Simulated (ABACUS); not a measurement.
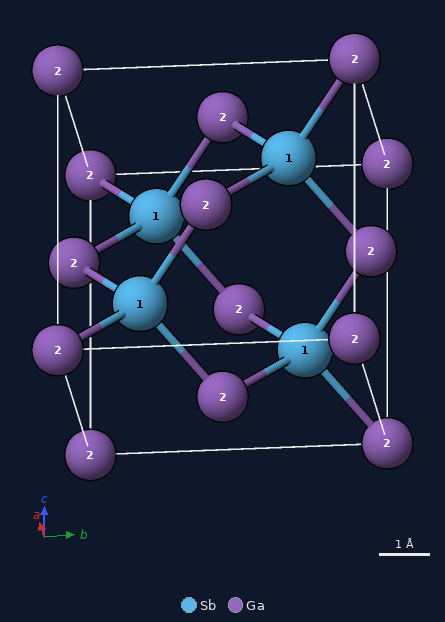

Fig. 1: The structure (ball-and-stick view of the cell 4 times as large as that of the calculation, set on its symmetry axes, seen at an oblique angle; atoms are numbered from 1 in the order of the input).

# GaSb: single-point calculation at one volume of an equation of state (part 1 of 2)

The run: single-point calculation at one volume of an equation of state of GaSb (2 atoms in the cell). Method and program: Kohn-Sham DFT of a periodic cell, revTPSS, SG15 ONCV 1.2 PBE, no spin polarisation (ABACUS 3.10.1).

The structure derives from an entry of the Crystallography Open Database. It belongs to a series of runs on one base structure; here: volume scaled by 0.98.

### Input file
```python
"""ABACUS run from a structure file: ASE reads it, the script writes STRU, KPT and INPUT."""
import re
import subprocess
import spglib
from ase import Atoms
from ase.io import read
from ase.units import Bohr

atoms = read("GaSb.cif")
cell, frac, numbers = spglib.standardize_cell((atoms.cell[:], atoms.get_scaled_positions(), atoms.numbers), to_primitive=True, symprec=1e-4)
atoms = Atoms(numbers=numbers, cell=cell, scaled_positions=frac, pbc=True)  # the primitive cell
atoms = atoms[(-atoms.numbers).argsort(kind="stable")]  # ABACUS lists atoms element by element
pseudo = {'Sb': 'Sb_ONCV_PBE-1.2.upf', 'Ga': 'Ga_ONCV_PBE-1.2.upf'}
orbital = {}
magmoms = None
kmesh = [5, 5, 5]
params = {
    'suffix': 'GaSb',
    'calculation': 'scf',
    'basis_type': 'pw',
    'pseudo_dir': './',
    'symmetry': 1,
    'dft_functional': 'MGGA_X_REVTPSS+MGGA_C_REVTPSS',
    'ecutwfc': 94,
    'pseudo_rcut': 10,
    'nspin': 1,
    'nbands': 18,
    'ks_solver': 'dav',
    'smearing_method': 'fd',
    'smearing_sigma': 0.00367493,
    'scf_thr': 1e-08,
    'scf_nmax': 100,
    'mixing_type': 'broyden',
    'mixing_beta': 0.7,
    'cal_force': 1,
    'cal_stress': 1,
    'mixing_tau': 1,
    'kpar': 4,
}

symbols = atoms.get_chemical_symbols()
elements = list(dict.fromkeys(symbols))
lines = ["ATOMIC_SPECIES"] + [f"{e} {atoms.get_masses()[symbols.index(e)]:.4f} {pseudo[e]}" for e in elements]
if orbital:
    lines += ["", "NUMERICAL_ORBITAL"] + [orbital[e] for e in elements]
lines += ["", "LATTICE_CONSTANT", f"{1 / Bohr:.10f}", "", "LATTICE_VECTORS"]
lines += [" ".join(f"{x:.10f}" for x in v) for v in atoms.cell]
lines += ["", "ATOMIC_POSITIONS", "Direct"]
for e in elements:
    lines += ["", e, "0.0", str(symbols.count(e))]
    for i, p in enumerate(atoms.get_scaled_positions(wrap=False)):
        if symbols[i] == e:
            mag = "" if magmoms is None else " mag " + " ".join(str(x) for x in (magmoms[i] if isinstance(magmoms[i], list) else [magmoms[i]]))
            lines.append(" ".join(f"{x:.10f}" for x in p) + " 1 1 1" + mag)
open("STRU", "w").write("\n".join(lines) + "\n")
open("KPT", "w").write("K_POINTS\n0\nGamma\n%d %d %d 0 0 0\n" % tuple(kmesh))
open("INPUT", "w").write("INPUT_PARAMETERS\n" + "".join(f"{k:<20s}{v}\n" for k, v in params.items()))

done = subprocess.run(['mpirun', '-np', '4', 'abacus'])
if done.returncode:
    raise SystemExit(done.returncode)
log = open("OUT.GaSb/running_scf.log").read()
print("final energy (eV):", re.findall(r"FINAL_ETOT_IS (\S+)", log))
```

### File GaSb.cif
```
data_GaSb
_cell_length_a 6.07693836
_cell_length_b 6.07693836
_cell_length_c 6.07693836
_cell_angle_alpha 90.00000000
_cell_angle_beta 90.00000000
_cell_angle_gamma 90.00000000
_space_group_name_H-M_alt 'F-43m'
_space_group_name_Hall 'F -4 2 3'
_space_group_IT_number 216
loop_
_space_group_symop_operation_xyz
'x,y,z'
'y,-x,-z'
'-x,-y,z'
'-y,x,-z'
'x,-y,-z'
'y,x,z'
'-x,y,-z'
'-y,-x,z'
'z,x,y'
'-z,y,-x'
'z,-x,-y'
'-z,-y,x'
'-z,x,-y'
'z,y,x'
'-z,-x,y'
'z,-y,-x'
'y,z,x'
'-x,-z,y'
'-y,z,-x'
'x,-z,-y'
'-y,-z,x'
'x,z,y'
'y,-z,-x'
'-x,z,-y'
'x,y+1/2,z+1/2'
'y,-x+1/2,-z+1/2'
'-x,-y+1/2,z+1/2'
'-y,x+1/2,-z+1/2'
'x,-y+1/2,-z+1/2'
'y,x+1/2,z+1/2'
'-x,y+1/2,-z+1/2'
'-y,-x+1/2,z+1/2'
'z,x+1/2,y+1/2'
'-z,y+1/2,-x+1/2'
'z,-x+1/2,-y+1/2'
'-z,-y+1/2,x+1/2'
'-z,x+1/2,-y+1/2'
'z,y+1/2,x+1/2'
'-z,-x+1/2,y+1/2'
'z,-y+1/2,-x+1/2'
'y,z+1/2,x+1/2'
'-x,-z+1/2,y+1/2'
'-y,z+1/2,-x+1/2'
'x,-z+1/2,-y+1/2'
'-y,-z+1/2,x+1/2'
'x,z+1/2,y+1/2'
'y,-z+1/2,-x+1/2'
'-x,z+1/2,-y+1/2'
'x+1/2,y,z+1/2'
'y+1/2,-x,-z+1/2'
'-x+1/2,-y,z+1/2'
'-y+1/2,x,-z+1/2'
'x+1/2,-y,-z+1/2'
'y+1/2,x,z+1/2'
'-x+1/2,y,-z+1/2'
'-y+1/2,-x,z+1/2'
'z+1/2,x,y+1/2'
'-z+1/2,y,-x+1/2'
'z+1/2,-x,-y+1/2'
'-z+1/2,-y,x+1/2'
'-z+1/2,x,-y+1/2'
'z+1/2,y,x+1/2'
'-z+1/2,-x,y+1/2'
'z+1/2,-y,-x+1/2'
'y+1/2,z,x+1/2'
'-x+1/2,-z,y+1/2'
'-y+1/2,z,-x+1/2'
'x+1/2,-z,-y+1/2'
'-y+1/2,-z,x+1/2'
'x+1/2,z,y+1/2'
'y+1/2,-z,-x+1/2'
'-x+1/2,z,-y+1/2'
'x+1/2,y+1/2,z'
'y+1/2,-x+1/2,-z'
'-x+1/2,-y+1/2,z'
'-y+1/2,x+1/2,-z'
'x+1/2,-y+1/2,-z'
'y+1/2,x+1/2,z'
'-x+1/2,y+1/2,-z'
'-y+1/2,-x+1/2,z'
'z+1/2,x+1/2,y'
'-z+1/2,y+1/2,-x'
'z+1/2,-x+1/2,-y'
'-z+1/2,-y+1/2,x'
'-z+1/2,x+1/2,-y'
'z+1/2,y+1/2,x'
'-z+1/2,-x+1/2,y'
'z+1/2,-y+1/2,-x'
'y+1/2,z+1/2,x'
'-x+1/2,-z+1/2,y'
'-y+1/2,z+1/2,-x'
'x+1/2,-z+1/2,-y'
'-y+1/2,-z+1/2,x'
'x+1/2,z+1/2,y'
'y+1/2,-z+1/2,-x'
'-x+1/2,z+1/2,-y'
loop_
_atom_site_label
_atom_site_type_symbol
_atom_site_symmetry_multiplicity
_atom_site_Wyckoff_symbol
_atom_site_fract_x
_atom_site_fract_y
_atom_site_fract_z
_atom_site_occupancy
Sb1 Sb 4 c 0.2500000000 0.2500000000 0.2500000000 1
Ga1 Ga 4 a 0.0000000000 0.0000000000 0.0000000000 1
```

### File INPUT
```
INPUT_PARAMETERS
suffix              GaSb
calculation         scf
basis_type          pw
pseudo_dir          ./
symmetry            1
dft_functional      MGGA_X_REVTPSS+MGGA_C_REVTPSS
ecutwfc             94
pseudo_rcut         10
nspin               1
nbands              18
ks_solver           dav
smearing_method     fd
smearing_sigma      0.00367493
scf_thr             1e-08
scf_nmax            100
mixing_type         broyden
mixing_beta         0.7
cal_force           1
cal_stress          1
mixing_tau          1
kpar                4
```

### File STRU
```
ATOMIC_SPECIES
Sb 121.7600 Sb_ONCV_PBE-1.2.upf
Ga 69.7230 Ga_ONCV_PBE-1.2.upf

LATTICE_CONSTANT
1.8897261258

LATTICE_VECTORS
0.0000000000 3.0384691800 3.0384691800
3.0384691800 0.0000000000 3.0384691800
3.0384691800 3.0384691800 0.0000000000

ATOMIC_POSITIONS
Direct

Sb
0.0
1
0.2500000000 0.2500000000 0.2500000000 1 1 1

Ga
0.0
1
0.0000000000 0.0000000000 -0.0000000000 1 1 1
```

### File KPT
```
K_POINTS
0
Gamma
5 5 5 0 0 0
```

Machine: 4 threads of Intel Xeon (Granite Rapids), 16 GiB of memory available, shared host.

Command:
```bash
OMP_NUM_THREADS=1 python run_abacus.py > log
```

### The program's output
```
ABACUS v3.10.1

               Atomic-orbital Based Ab-initio Computation at UStc

 ------------------------------------------------------------------------------------

 READING GENERAL INFORMATION
                           global_out_dir = OUT.GaSb/
                           global_in_card = INPUT
                               pseudo_dir = ./
                              orbital_dir =
                                    DSIZE = 4
                                    GSIZE = 1

 READING UNITCELL INFORMATION
                                    ntype = 2
                  lattice constant (Bohr) = 1.88973
              lattice constant (Angstrom) = 1

 READING ATOM TYPE 1
                               atom label = Sb
                      L=0, number of zeta = 1
                      L=1, number of zeta = 1
                      L=2, number of zeta = 1
             number of atom for this type = 1

 READING ATOM TYPE 2
                               atom label = Ga
                      L=0, number of zeta = 1
                      L=1, number of zeta = 1
                      L=2, number of zeta = 1
             number of atom for this type = 1

                        TOTAL ATOM NUMBER = 2
DIRECT COORDINATES
    atom                   x                   y                   z     mag                  vx                  vy                  vz
taud_Sb1            0.2500000000        0.2500000000        0.2500000000  0.0000        0.0000000000        0.0000000000        0.0000000000
taud_Ga1            0.0000000000        0.0000000000        0.0000000000  0.0000        0.0000000000        0.0000000000        0.0000000000

                          Volume (Bohr^3) = 378.609
                             Volume (A^3) = 56.104

 Lattice vectors: (Cartesian coordinate: in unit of a_0)
                   +0            +3.03847            +3.03847
             +3.03847                  +0            +3.03847
             +3.03847            +3.03847                  +0
 Reciprocal vectors: (Cartesian coordinate: in unit of 2 pi/a_0)
            -0.164557           +0.164557           +0.164557
            +0.164557           -0.164557           +0.164557
            +0.164557           +0.164557           -0.164557
 The esolver type has been set to : ksdft_pw

                PAO radial cut off (Bohr) = 10

 Read in pseudopotential file is Sb_ONCV_PBE-1.2.upf
                     pseudopotential type = NC
          exchange-correlation functional = PBE
                 nonlocal core correction = 0
                        valence electrons = 15
                                     lmax = 2
                           number of zeta = 0
                     number of projectors = 6
                           L of projector = 0
                           L of projector = 0
                           L of projector = 1
                           L of projector = 1
                           L of projector = 2
                           L of projector = 2
 XC functional updated to : MGGA_X_REVTPSS+MGGA_C_REVTPSS
          exchange-correlation functional = MGGA_X_REVTPSS+MGGA_C_REVTPSS
                PAO radial cut off (Bohr) = 10

 Read in pseudopotential file is Ga_ONCV_PBE-1.2.upf
                     pseudopotential type = NC
          exchange-correlation functional = PBE
                 nonlocal core correction = 0
                        valence electrons = 13
                                     lmax = 2
                           number of zeta = 0
                     number of projectors = 6
                           L of projector = 0
                           L of projector = 0
                           L of projector = 1
                           L of projector = 1
                           L of projector = 2
                           L of projector = 2
 XC functional updated to : MGGA_X_REVTPSS+MGGA_C_REVTPSS
          exchange-correlation functional = MGGA_X_REVTPSS+MGGA_C_REVTPSS
     initial pseudo atomic orbital number = 0

 SETUP THE ELECTRONS NUMBER
            electron number of element Sb = 15
      total electron number of element Sb = 15
            electron number of element Ga = 13
      total electron number of element Ga = 13
            AUTOSET number of electrons:  = 28
                           occupied bands = 14
                                   NBANDS = 18
                                   NLOCAL = 18

%%%%%%%%%%%%%%%%%%%%%%%%%%%%%%%%%%%%%%%%%%%%%%%%%%%%%%%%%%%%%%%%%%%%%%%%%%%%%%%%%%%%%%%%%%%%%%%%%%%%%%%%%%
 Warning: the number of valence electrons in pseudopotential > 5 for Sb: [Kr] 4d10 5s2 5p3
 Warning: the number of valence electrons in pseudopotential > 3 for Ga: [Ar] 3d10 4s2 4p1
 Pseudopotentials with additional electrons can yield (more) accurate outcomes, but may be less efficient.
 If you're confident that your chosen pseudopotential is appropriate, you can safely ignore this warning.
%%%%%%%%%%%%%%%%%%%%%%%%%%%%%%%%%%%%%%%%%%%%%%%%%%%%%%%%%%%%%%%%%%%%%%%%%%%%%%%%%%%%%%%%%%%%%%%%%%%%%%%%%%

 SETUP THE PLANE WAVE BASIS
 energy cutoff for charge/potential (unit:Ry) = 376
            fft grid for charge/potential = [ 54, 54, 54 ]
                        fft grid division = [ 1, 1, 1 ]
        big fft grid for charge/potential = [ 54, 54, 54 ]
                                     nbxx = 157464
                                     nrxx = 157464

 SETUP PLANE WAVES FOR CHARGE/POTENTIAL
                    number of plane waves = 46679
                         number of sticks = 1723

 PARALLEL PW FOR CHARGE/POTENTIAL
     PROC   COLUMNS(POT)             PW
        1           1723          46679
 --------------- sum -------------------
        1           1723          46679
                            number of |g| = 422
                                  max |g| = 34.011
                                  min |g| = 0

----------- Double Check Mixing Parameters Begin ------------
mixing_type: broyden
mixing_beta: 0.7
mixing_gg0: 1
mixing_gg0_min: 0.1
mixing_ndim: 8
----------- Double Check Mixing Parameters End ------------

 LATTICE VECTORS: (CARTESIAN COORDINATE: IN UNIT OF A0)
                   +0            +3.03847            +3.03847
             +3.03847                  +0            +3.03847
             +3.03847            +3.03847                  +0
                       right hand lattice = 1
                                   NORM_A = 4.29704
                                   NORM_B = 4.29704
                                   NORM_C = 4.29704
                           ALPHA (DEGREE) = 60
                           BETA  (DEGREE) = 60
                           GAMMA (DEGREE) = 60

 The lattice vectors have been changed (STRU_SIMPLE.cif)

(for optimal symmetric configuration:)
                             BRAVAIS TYPE = 3
                     BRAVAIS LATTICE NAME = 03. Cubic F (face-centered)
                                    ibrav = 3
                                    IBRAV = 3
                                  BRAVAIS = FACE CENTERED CUBIC
                       LATTICE CONSTANT A = 6.07694
Original cell was already a primitive cell.
                        ROTATION MATRICES = 48
              PURE POINT GROUP OPERATIONS = 24
                   SPACE GROUP OPERATIONS = 24
                                       C2 = 3
                                       C3 = 8
                                       C4 = 0
                                       C6 = 0
                                       S1 = 6
                                       S3 = 0
                                       S4 = 6
                                       S6 = 0
                              POINT GROUP = T_d
                                       C2 = 3
                                       C3 = 8
                                       C4 = 0
                                       C6 = 0
                                       S1 = 6
                                       S3 = 0
                                       S4 = 6
                                       S6 = 0
               POINT GROUP IN SPACE GROUP = T_d
```
